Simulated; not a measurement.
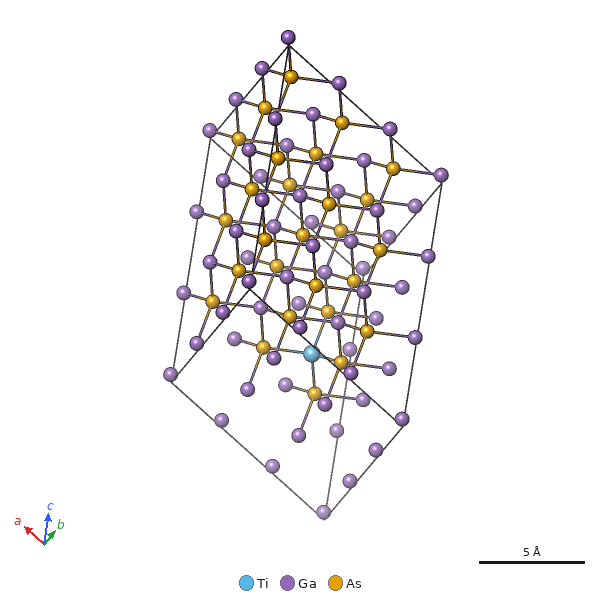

Ball-and-stick representation of a periodic structure, projected from a general direction. Thin lines show the supercell, with boundary atoms drawn in all their periodic places. The host is GaAs, in a cell of 54 sites, and the cell is neutral.

Name the defect and give its surroundings.

Titanium on a gallium site (a substitutional impurity). It is bonded to four As in a tetrahedral arrangement at about 2.4 Å.

Electronic-structure method: DFT LDA, scalar-relativistic, plane waves, PAW. Parameters: a basis cut at 420 eV, k-mesh 2×2×2, Gaussian smearing of 0.02 eV, collinear spins.

Does a spin moment come with the defect?

Yes, a net moment of 0.8 μB per cell in this solution, though bands are partly filled on the k-mesh, so it needn't be a moment of the defect.

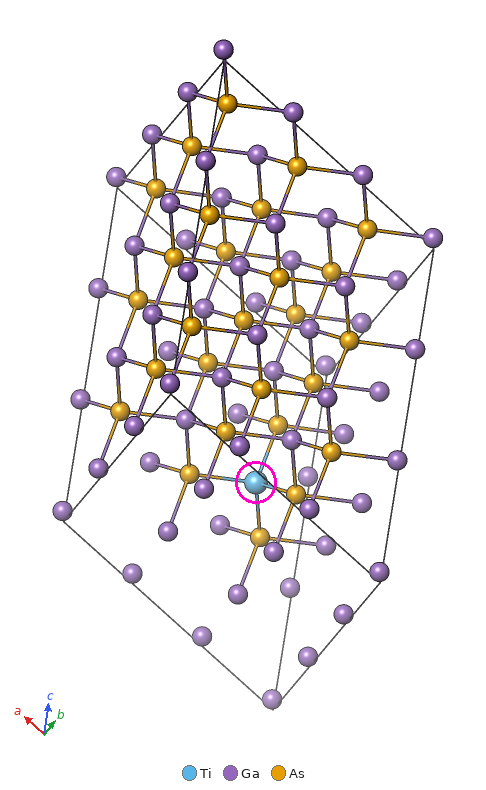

The same cell with a ring at the defect's site.

The atoms were relaxed in the host's cell with DFT LDA, scalar-relativistic, plane waves, PAW.

The LDA relaxation behind this (54 atoms in its input) took 8.3 min (wall time) on 8 threads of Intel Xeon 6975P-C (Granite Rapids), with a peak memory of 15 GiB. The machine was shared, so the time is rough. The program was a development build.
